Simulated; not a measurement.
# Monolayer TaSe2: relaxation and tunnelling images

The task: relax monolayer TaSe2 and compute the vacuum tail of its states by energy, as an STM tip samples it.

Program: an electronic-structure code. Level of theory: DFT PBE+D3(BJ), scalar-relativistic, plane waves, PAW. These are calculated values, not measurements.

### 1 The structure to begin with

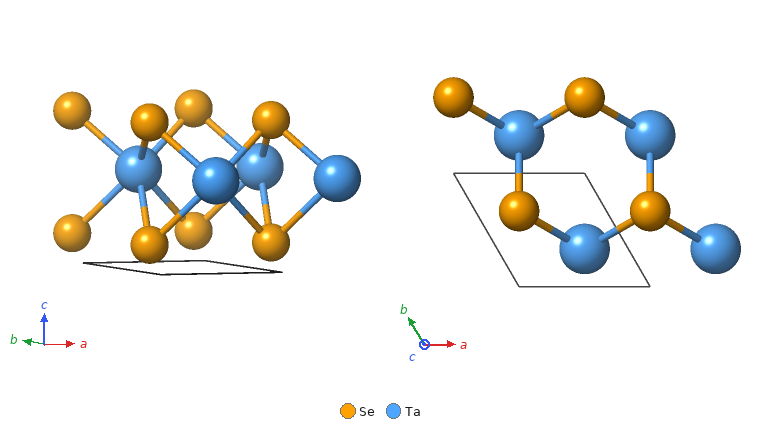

The starting structure, seen from the side (left, normal up) and from above (right) (selenium orange, tantalum blue; 2×2 surface cells, with atoms on the cell's edges repeated; the outline under the slab is one cell, and the vacuum is left out).

Coordinates:

```
Se Ta
1.0
     3.43600    0.00000    0.00000
    -1.71800    2.97566    0.00000
     0.00000    0.00000   20.44682
Se Ta
2 1
Direct
  0.33333 0.66667 0.41571
  0.33333 0.66667 0.58429
  0.66667 0.33333 0.50812
```

Free-standing sheet.

### 2 Relaxing the sheet and its cell in the plane

Input file input.yaml:

```yaml
crystal:
  lattice:
    - [3.43599858, 0.0, 0.0]
    - [-1.71799929, 2.97566205, 0.0]
    - [0.0, 0.0, 20.4468201001]
  atoms:
    - { symbol: Se, position: [0.33333333, 0.66666667, 0.4157125635] }
    - { symbol: Ta, position: [0.66666667, 0.33333333, 0.508116571] }
    - { symbol: Se, position: [0.33333333, 0.66666667, 0.5842874365] }
basis:
  ecutwfc: 420.0
  fft_grid_basis: typed
kpoints:
  mp_grid: { grid: [12, 12, 1] }
hamiltonian:
  xc: pbe
  dispersion: d3bj
  pseudopotentials: { kind: paw }
scf:
  occupations: { method: gaussian, width: 0.05 }
output:
  forces: true
  eigenvalues: true
  stress: true
efield:
  axis: 3
  dipole_correction: true
  ramp_width: 0.04
relax:
  adjacent_minimum: "off"
  f_tol: 0.02
  max_steps: 60
  cell: { fix: [c, alpha, beta], stress_tol: 0.05 }
```

Started as:

```bash
$ dft run input.yaml --threads 1 --pin off --max-ram 2211MiB --backend cpu --events-out ev --progress --plain --runs-dir out
```

What it wrote (excerpt; [...] marks lines left out):

```text
Warning: RAYON_NUM_THREADS=1 ignored (pool sized by the plan → 1); use --threads N
[...]
Pseudopotentials: kind: paw
Pseudopotential: Se, paw, valence charge 16, recommended cutoff 420 eV (normal), Se.paw
Pseudopotential: Ta, paw, valence charge 13, recommended cutoff 420 eV (normal), Ta.paw
Functional definition: PBE
[...]
Crystal: 3 atoms, lattice volume = 209.056 Å³
Basis set: ecut = 420 eV, 4077 PW (Γ), exchange–correlation on 48×48×288 points (8 copies of the dense FFT grid, shifted against one another)
Bands: 27, of which v1, the nominal top of the filled ones, is band 23 counted from 1 (22 counted from 0)
Symmetry: 6 space group operations
Space group: P3m1 (ITA 156), of the structure as read, at distance tolerance 5.9e-5 Å
k-points: 19 of 144 (time reversal used)
[...]
SCF iter   1: F=—  HF=-20873.513568 eV  |F-HF|=—  |Δ(HF+E_count)|=         —  Δρ=3.46e-3  dr2=1.86e-1  ethr=1.77e-3  p=0.001 e·Å  D=5.51e-4 V/Å  ΔV_dip=-0.01 eV  dr2_dipole=4.04e-2  V_vac-E_F(+/−)=4.84/4.85 eV  ⟨swp⟩=8.5  Hψ=2405  notcnv=0
[...]
relax step   1: F+E_penalty+E_count = -20873.50154120 eV  Δ(F+E_penalty+E_count) = +0.000e0 eV  max|allowed force component| = 3.247e0 eV/Å  Δτ_max = 0.0000 Å  P = -0.501 GPa  Ω = 209.056 Å³  fix = [c, alpha, beta]  reactions: c -1.542 GPa  (7 SCF iters, dr2 threshold 1.00e-7 eV, accepted)
[...]
SCF converged after 5 iterations
Free energy (F): -20873.799041 eV
[...]
E sigma→0 (E₀):  -20873.797846 eV
Entropy (-TS):   -0.002390 eV (-0.797 meV/atom)
Fermi energy:    -0.176893 eV
Dipole field:    D = -0.000008 V/Å  (p = -0.000010 e·Å, saw-weighted, corrected)
Work function:   Φ+ = 5.3748 eV   Φ− = 5.3746 eV
Levels:          The Fermi level and band energies are counted from a zero that moves with the ramp; work functions are not
[...]
--- Forces (eV/Å), atoms counted from 1 ---
  atom   1  Se     0.00000000    -0.00000000     0.00802983
  atom   2  Ta     0.00000000    -0.00000000     0.00016307
  atom   3  Se     0.00000000    -0.00000000    -0.00819274
[...]
--- Stress (GPa, compression-positive) ---
        0.022728       0.000000       0.000000
        0.000000       0.022728       0.000000
        0.000000       0.000000      -0.026122
  P = ⅓ Tr σ = 0.0064 GPa (0.064 kbar)
--- Band table (eV; the first three rows and the last of 19) ---
[... band rows left out ...]
[...]
--- Relaxed structure (4 steps of the walk, 4 accepted, 1 SCFs on fresh bases) ---
  F+E_penalty+E_count = -20873.79904056 eV   max|allowed force component| = 8.193e-3 eV/Å   (the final SCF, on the basis selected at the relaxed cell)
  cell:  # Å, volume = 209.0092 Å³
    - [3.4356149302037093, -1.419773118124002e-20, 1.0771324264917059e-83]
    - [-1.7178074651018547, 2.9753298071775136, -1.9929686675602844e-83]
    - [6.409761955361498e-83, -9.99371057553355e-83, 20.4468201001]
  atoms:
    - { symbol: Se, position: [0.33333333333333337, 0.6666666666666667, 0.42049888945786174] }
    - { symbol: Ta, position: [0.6666666666666666, 0.3333333333333333, 0.5027052695258104] }
    - { symbol: Se, position: [0.33333333333333337, 0.6666666666666667, 0.5849124120163277] }
```

Wall time 81 s (1 thread of Arm Neoverse N1, shared host); peak memory 0.43 GiB.

The steps of the relaxation:

```csv
step,energy from step 1 (eV/cell),largest force component (eV/Å)
1,0.0000,3.2472
2,-0.0966,2.5350
3,-0.2975,0.0240
4,-0.2975,0.0081
5,-0.2975,0.0082
```

Step 1 is the start. Step 5 repeats the geometry before it on a plane-wave basis chosen anew for that cell, so its energy need not be comparable with the rows above.

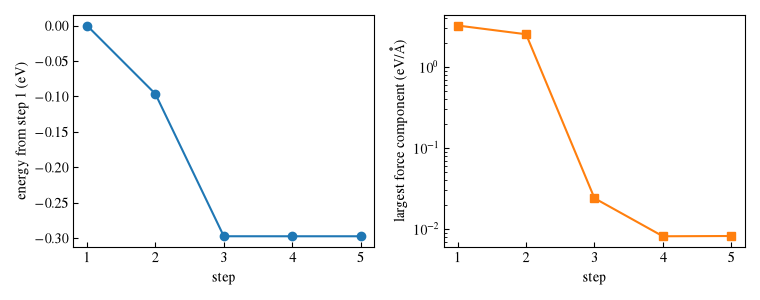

Energy and largest force along the relaxation.

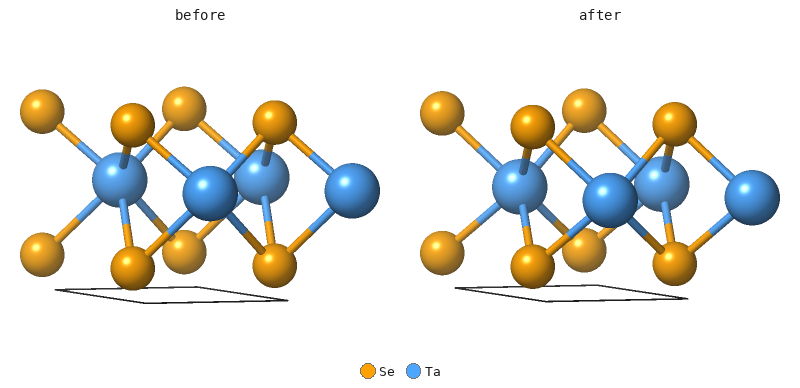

The structure before (left) and after (right) the relaxation, drawn at the same scale.

|  | before | after | change |
| --- | --- | --- | --- |
| a (Å) | 3.436 | 3.436 | -0.0 % |
| b (Å) | 3.436 | 3.436 | -0.0 % |
| γ (°) | 120.00 | 120.00 | -0.0 % |
| thickness between outer atoms (Å) | 3.447 | 3.362 | -2.5 % |

A dipole layer in the vacuum cancels the field that periodic copies would set up if the slab's two faces differ.

This gives work function 5.37 eV.

### 3 The cell for the images

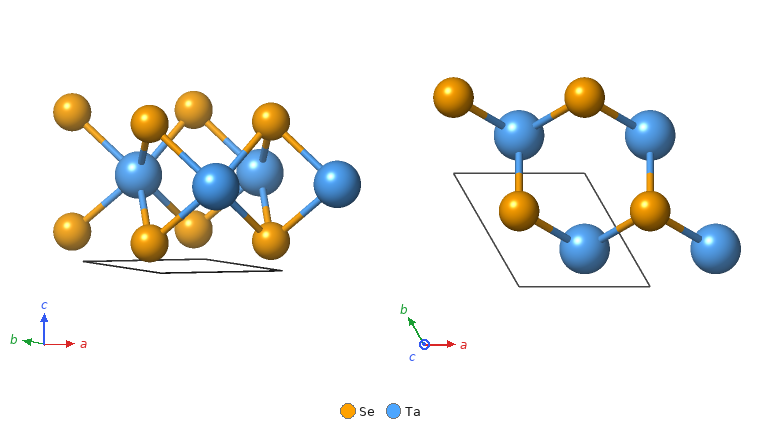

Clean surface before relaxation, seen from the side (left, normal up) and from above (right); selenium orange, tantalum blue. 2×2 surface cells are drawn, with atoms on the cell's edges repeated; the outline under the slab is one cell, and the vacuum is left out.

### 4 Relaxing the atoms

Input file input.yaml:

```yaml
crystal:
  lattice:
    - [3.4356149302, 0.0, 0.0]
    - [-1.7178074651, 2.9753298072, 0.0]
    - [0.0, 0.0, 20.3617337178]
  atoms:
    - { symbol: Se, position: [0.3333333333, 0.6666666667, 0.4174497181] }
    - { symbol: Ta, position: [0.6666666667, 0.3333333333, 0.4999996172] }
    - { symbol: Se, position: [0.3333333333, 0.6666666667, 0.5825502819] }
basis:
  ecutwfc: 420.0
  fft_grid_basis: typed
kpoints:
  mp_grid: { grid: [9, 9, 1] }
hamiltonian:
  xc: pbe
  dispersion: d3bj
  pseudopotentials: { kind: paw }
scf:
  occupations: { method: gaussian, width: 0.05 }
output:
  forces: true
  eigenvalues: true
efield:
  axis: 3
  dipole_correction: true
  ramp_width: 0.04
relax:
  adjacent_minimum: "off"
  f_tol: 0.04
  max_steps: 40
```

Started as:

```bash
$ dft run input.yaml --threads 1 --pin off --max-ram 2211MiB --backend cpu --events-out ev --progress --plain --runs-dir out
```

What it wrote (excerpt; [...] marks lines left out):

```text
Warning: RAYON_NUM_THREADS=1 ignored (pool sized by the plan → 1); use --threads N
[...]
[... 4 set-up lines as earlier in the session ...]
[...]
Crystal: 3 atoms, lattice volume = 208.139 Å³
Basis set: ecut = 420 eV, 4065 PW (Γ), exchange–correlation on 48×48×288 points (8 copies of the dense FFT grid, shifted against one another)
Bands: 27, of which v1, the nominal top of the filled ones, is band 23 counted from 1 (22 counted from 0)
[... 1 set-up line as earlier in the session ...]
k-points: 12 of 81 (time reversal used)
[...]
Entropy (-TS):   -0.004645 eV (-1.548 meV/atom)
Fermi energy:    -0.121133 eV
Dipole field:    D = -0.000001 V/Å  (p = -0.000001 e·Å, saw-weighted, corrected)
Work function:   Φ+ = 5.3393 eV   Φ− = 5.3392 eV
Levels:          The Fermi level and band energies are counted from a zero that moves with the ramp; work functions are not
[...]
--- Forces (eV/Å), atoms counted from 1 ---
  atom   1  Se     0.00000000    -0.00000000     0.03504815
  atom   2  Ta     0.00000000    -0.00000000     0.00016060
  atom   3  Se     0.00000000    -0.00000000    -0.03520901
[...]
--- Band table (eV; the first three rows and the last of 12) ---
[... band rows left out ...]
[...]
--- Relaxed structure (2 steps of the walk, 2 accepted, 0 SCFs on fresh bases) ---
  F+E_penalty+E_count = -20873.79392780 eV   max|allowed force component| = 3.521e-2 eV/Å
  atoms:
    - { symbol: Se, position: [0.3333333333333333, 0.6666666666666666, 0.4174497180999999] }
    - { symbol: Ta, position: [0.6666666666666665, 0.3333333333333333, 0.49999961719999997] }
    - { symbol: Se, position: [0.3333333333333333, 0.6666666666666666, 0.5825502819] }
```

It took 18 s on 1 thread of Arm Neoverse N1, shared host; peak memory 0.39 GiB.

Step by step:

```
step  E - E(step 1) (eV/cell)  largest force component (eV/Å)
   1                   0.0000                          0.0351
   2                   0.0000                          0.0352
```

Step 1 is the start.

From the log: work function 5.34 eV.

### 5 Densities by energy window

The windows are in eV from the zero of bias; a denser mesh resolves them.

input.yaml, as its differences from that of step 4:

```diff
@@ -13,3 +13,3 @@
 kpoints:
-  mp_grid: { grid: [9, 9, 1] }
+  mp_grid: { grid: [30, 30, 1] }
 hamiltonian:
@@ -23,2 +23,16 @@
   eigenvalues: true
+  band_densities:
+    - { e_range: [-2.0, -1.0] }
+    - { e_range: [-1.0, -0.5] }
+    - { e_range: [-0.5, -0.25] }
+    - { e_range: [-0.25, 0.0] }
+    - { e_range: [0.0, 0.25] }
+    - { e_range: [0.25, 0.5] }
+    - { e_range: [0.5, 1.0] }
+    - { e_range: [1.0, 1.5] }
+  band_residual_tolerance: 1.0e-05
+  write_potential: true
+  elf: true
+  write_density: true
+  volumetric_format: npy
 efield:
@@ -27,5 +41,7 @@
   ramp_width: 0.04
-relax:
-  adjacent_minimum: "off"
-  f_tol: 0.04
-  max_steps: 40
+checkpoint:
+  read: start.run
+  write: ck
+  compress: false
+  write_wavefunctions: false
+  write_every: 100000
```

Started as:

```bash
$ dft run input.yaml --threads 1 --pin off --max-ram 2211MiB --backend cpu --events-out ev --progress --plain --runs-dir out
```

What it wrote:

```text
Warning: RAYON_NUM_THREADS=1 ignored (pool sized by the plan → 1); use --threads N
Engine: dft, aarch64-unknown-linux-gnu
[... 4 set-up lines as earlier in the session ...]
  parameter kappa = 0.804
  parameter beta = 0.06672455060314922
  exchange = pbe_x(kappa = kappa, mu = beta*pi^2/3)
  correlation = pbe_c(beta = beta)
Crystal: 3 atoms, lattice volume = 208.139 Å³
Basis set: ecut = 420 eV, 4065 PW (Γ), exchange–correlation on 48×48×288 points (8 copies of the dense FFT grid, shifted against one another)
Bands: 27, of which v1, the nominal top of the filled ones, is band 23 counted from 1 (22 counted from 0)
[... 1 set-up line as earlier in the session ...]
k-points: 91 of 900 (time reversal used)
Non-local potential: Se, projectors of the file, l = 0: 2, l = 1: 2, l = 2: 3, l = 3: 1
Non-local potential: Ta, projectors of the file, l = 0: 3, l = 1: 2, l = 2: 2, l = 3: 1
PAW form: soft (Blöchl's): semilocal exchange-correlation on the pseudo side does not see the compensation charge
PAW one-centre angular grid: Se, 590 points (default); XC on 64 Gauss nodes
PAW one-centre angular grid: Ta, 590 points (default); XC on 64 Gauss nodes
Initial density: read from a saved state, or passed on in memory by an earlier SCF of this step, an earlier step, the calling program or the single point that the run made first
Initial wavefunctions: pseudopotential atomic-orbital guess
Functional: x = pbe(κ = 0.804, μ = 0.2195149727645171), c = pbe(β = 0.06672455060314922)
iter 1 solved again at ethr=7.64e-7 eV; its pass at ethr=3.10e-3 eV (dr2=3.44e-4 eV) is discarded
SCF iter   1: F=—  HF=-20873.797025 eV  |F-HF|=—  |Δ(HF+E_count)|=         —  Δρ=2.76e-4  dr2=2.27e-4  ethr=7.64e-7  p=-0.000 e·Å  D=-1.38e-6 V/Å  ΔV_dip=0.00 eV  dr2_dipole=1.02e-11  V_vac-E_F(+/−)=5.35/5.35 eV  ⟨swp⟩=4.0  Hψ=18731  notcnv=0
efield: sawtooth ramp at fractional position 0.9800 (handed on by an earlier solve), width 0.0400; the density the first Hamiltonian is built on has a dipole p = -0.000 e·Å; the dipole correction subtracts the counter field D = -1.38e-6 V/Å, which shifts the + side's vacuum level by +0.00 eV against the − side's; the planar-averaged density in the ramp window peaks in size at 1.1e-5 e/Å³
preconditioner: auto → LDOS  [metal: Δε(μ)=0.007 eV  Ē_g=8.276 eV  σ=0.050 eV  W_gap=0.08  n_scr=18 (ndim 8)  ℏωp=10.6 eV  f_vac=0.668  D(μ)=2.85/eV (n_scr^D=10)  β→1.0]
SCF iter   2: F=—  HF=-20873.796962 eV  |F-HF|=—  |Δ(HF+E_count)|=   6.31e-5  Δρ=1.22e-4  dr2=3.78e-5  ethr=5.05e-7  p=-0.000 e·Å  D=-1.08e-6 V/Å  ΔV_dip=0.00 eV  dr2_dipole=6.89e-12  V_vac-E_F(+/−)=5.36/5.36 eV  ⟨swp⟩=2.0  Hψ=4494  notcnv=0
SCF iter   3: F=—  HF=-20873.796945 eV  |F-HF|=—  |Δ(HF+E_count)|=   1.72e-5  Δρ=2.99e-5  dr2=4.04e-6  ethr=8.40e-8  p=-0.000 e·Å  D=-1.28e-6 V/Å  ΔV_dip=0.00 eV  dr2_dipole=3.07e-13  V_vac-E_F(+/−)=5.35/5.35 eV  ⟨swp⟩=2.2  Hψ=3704  notcnv=0
SCF iter   4: F=—  HF=-20873.796945 eV  |F-HF|=—  |Δ(HF+E_count)|=   4.55e-7  Δρ=1.06e-5  dr2=3.31e-7  ethr=8.97e-9  p=-0.000 e·Å  D=-1.28e-6 V/Å  ΔV_dip=0.00 eV  dr2_dipole=3.96e-14  V_vac-E_F(+/−)=5.36/5.36 eV  ⟨swp⟩=2.1  Hψ=3298  notcnv=0
SCF iter   5: F=-20873.796946 eV  HF=-20873.796946 eV  |F-HF|=2.36e-8  |Δ(HF+E_count)|=   3.36e-7  Δρ=2.86e-6  dr2=3.25e-8  ethr=2.22e-10  p=-0.000 e·Å  D=-1.26e-6 V/Å  ΔV_dip=0.00 eV  dr2_dipole=1.29e-15  V_vac-E_F(+/−)=5.36/5.36 eV  ⟨swp⟩=17.0  Hψ=20575  notcnv=0
SCF 1 converged in 5 iterations: F = -20873.796946 eV  dr2 = 3.25e-8
WARN: The input density's exchange-correlation potential varies sharply where the density is thin. Do not read a vacuum level from v_tot or v_xc, or from such a field of the output density. On a cell that repeats whose density bears no net charge and no dipole along the vacuum's axis use v_es (v_loc + v_h of the components); under efield.dipole_correction with no amplitude use v_es + v_field, which holds any external_charges[].barrier, or the levels of the report's work_function block, which leave it out; under a non-zero efield.amplitude the vacuum is tilted and has no level; on a cell that repeats and bears such a dipole with no correction it is tilted too, and efield.dipole_correction with no amplitude gives each side of its ramp a level where efield: is served; in a cell that repeats whose density bears a net charge (total_charge, or a fill off its count) it is curved and has none; of a slab under crystal.periodic whose density bears no net charge use v_es, which has a level on each side, short of where the two are joined; of another it falls or rises all the way out and has none; of a slab beside external_charges read slab_vacuum_level instead, which it has where they leave it neutral. The grid or the basis barely resolves most such structure, and the values can differ between equally converged runs; as a rule a tighter scf.convergence.dr2_threshold does not remove it. Where the density itself ripples (under the LDA too) a higher basis.ecutwfc lessens it. The files hold the spikes' plane waves up to the density's cutoff. Files: v_tot and the like, and their columns of v_z.tsv (output.write_potential); v_xc and the like, and their columns of v_comp_z.tsv (output.write_potential_components); where files of the output density stand in their place, no point of their own thin density is over the threshold below, and this is of outcome.potential() and, of a run that writes arrays (npy), the arrays of these names. Measured: with its Gaussian average of σ = 0.25 Å subtracted twice, the exchange-correlation potential is over 0.1 eV at 87 of the grid points where the equally averaged density (valence and model cores) is under 1e-3 e/Å³, and 0.135 eV at the most among them, at an averaged density of 1.3e-8 e/Å³. See output.write_potential in the manual, Limitations
SCF converged after 5 iterations
Free energy (F): -20873.796946 eV
Harris-Foulkes:  -20873.796946 eV  (|F-HF|=2.36e-8)
Internal energy: -20873.793380 eV  (E = F + TS)
E sigma→0 (E₀):  -20873.795163 eV
Entropy (-TS):   -0.003566 eV (-1.189 meV/atom)
Fermi energy:    -0.136521 eV
Dipole field:    D = -0.000001 V/Å  (p = -0.000001 e·Å, saw-weighted, corrected)
Work function:   Φ+ = 5.3560 eV   Φ− = 5.3560 eV
Levels:          The Fermi level and band energies are counted from a zero that moves with the ramp; work functions are not
--- Per-component energies (eV) ---
  E_band       = -1377.593495
  E_kinetic    = 603.785270
  E_local      = -39031.690087  (includes V_loc(G=0)·N_el)
  E_nonlocal   = -1177.441045
  E_hartree    = 19151.882277
  E_xc         = -427.560856
  E_vxc        = -401.276767  (∫ρ·V_xc dr)
  E_paw        = -12218.964010  (= ΣΔE_a)
  E_vpaw       = 325.244232  (= ΣTr[D̂ρ^β])
  E_aug_tail   = -0.000989  (compensation charges beyond the density's cutoff)
  E_efield     = 0.000000  (sawtooth field / dipole correction)
  E_vefield    = -0.000000  (∫n·V_field dr)
  E_ewald      = 12227.142515
  E_disp       = -0.946454  (pairwise vdW)
  E_smearing   = -0.003566  (= −TS)
  E_closure    = 0.000000  (closes the sum)
  Σ components = -20873.796946   (vs F -20873.796946, Δ=0.00e0)
--- Forces (eV/Å), atoms counted from 1 ---
  atom   1  Se     0.00000000    -0.00000000     0.00725141
  atom   2  Ta     0.00000000    -0.00000000     0.00016220
  atom   3  Se     0.00000000    -0.00000000    -0.00741361
  max |Σ_I F_I| component: 3.72e-9 eV/Å
--- Band table (eV; the first three rows and the last of 91) ---
  k-point 0: bands = ["-68.1799", "-47.2672", "-47.2672", "-47.2669", "-47.2669", "-47.2439", "-47.2439", "-47.2431", "-47.2431", "-47.2338", "-47.2319", "-34.6822", "-34.6041", "-34.6041", "-14.1962", "-13.0084", "-5.6240", "-2.0108", "-2.0108", "-1.7735", "-0.9415", "-0.9415", "0.5091", "3.1303", "3.1303", "3.2180", "3.2180"]
  k-point 1: bands = ["-68.1799", "-47.2672", "-47.2672", "-47.2669", "-47.2669", "-47.2439", "-47.2439", "-47.2431", "-47.2431", "-47.2338", "-47.2319", "-34.6817", "-34.6064", "-34.6046", "-14.1819", "-13.0020", "-5.6047", "-2.0676", "-1.9978", "-1.8090", "-0.9698", "-0.9417", "0.5012", "3.0966", "3.1447", "3.1630", "3.2023"]
  k-point 2: bands = ["-68.1796", "-47.2672", "-47.2671", "-47.2669", "-47.2668", "-47.2439", "-47.2439", "-47.2431", "-47.2431", "-47.2338", "-47.2318", "-34.6803", "-34.6135", "-34.6062", "-14.1393", "-12.9831", "-5.5475", "-2.2294", "-1.9595", "-1.9086", "-1.0507", "-0.9507", "0.4747", "2.9835", "3.0165", "3.1578", "3.2564"]
  k-point 90: bands = ["-68.1702", "-47.2661", "-47.2655", "-47.2654", "-47.2653", "-47.2449", "-47.2441", "-47.2438", "-47.2437", "-47.2325", "-47.2304", "-34.7666", "-34.7394", "-34.6310", "-12.3560", "-12.1917", "-4.7545", "-4.7167", "-3.9209", "-3.4427", "-2.8889", "-1.8981", "0.5548", "2.0993", "3.5678", "4.0660", "5.2231"]
--- Band densities, each state counted as filled ---
  window                                       electrons  max residual (eV)  cut levels
  e_range: [-2, -1]                             3.537778             3.6e-9           0
  e_range: [-1, -0.5]                           0.491111             3.5e-9           0
  e_range: [-0.5, -0.25]                        0.300000             2.6e-9           0
  e_range: [-0.25, 0]                           0.733333             2.5e-9           0
  e_range: [0, 0.25]                            0.453333             1.5e-6           0
  e_range: [0.25, 0.5]                          0.306667             3.5e-6           0
  e_range: [0.5, 1]                             0.206667             2.9e-6           0
  e_range: [1, 1.5]                             0.000000                  -           0
```

Wall time 94 s (1 thread of Arm Neoverse N1, shared host); peak memory 0.63 GiB.

Read from this run: work function 5.36 eV.

band_densities.tsv:

```
# window	n_electrons	max_residual_ev	n_cut_levels
# fermi_ev = -0.136521
# range_zeros_ev = -0.136521
# range_zeros_ev: from where a range's energies are measured, in spin up and in spin down where the run solves two channels
e_range_-2_-1	3.537778	3.577e-9	0
e_range_-1_-0.5	0.491111	3.512e-9	0
e_range_-0.5_-0.25	0.300000	2.555e-9	0
e_range_-0.25_0	0.733333	2.535e-9	0
e_range_0_0.25	0.453333	1.533e-6	0
e_range_0.25_0.5	0.306667	3.473e-6	0
e_range_0.5_1	0.206667	2.941e-6	0
e_range_1_1.5	0.000000	-	0
```

[end of part 1 of 2]
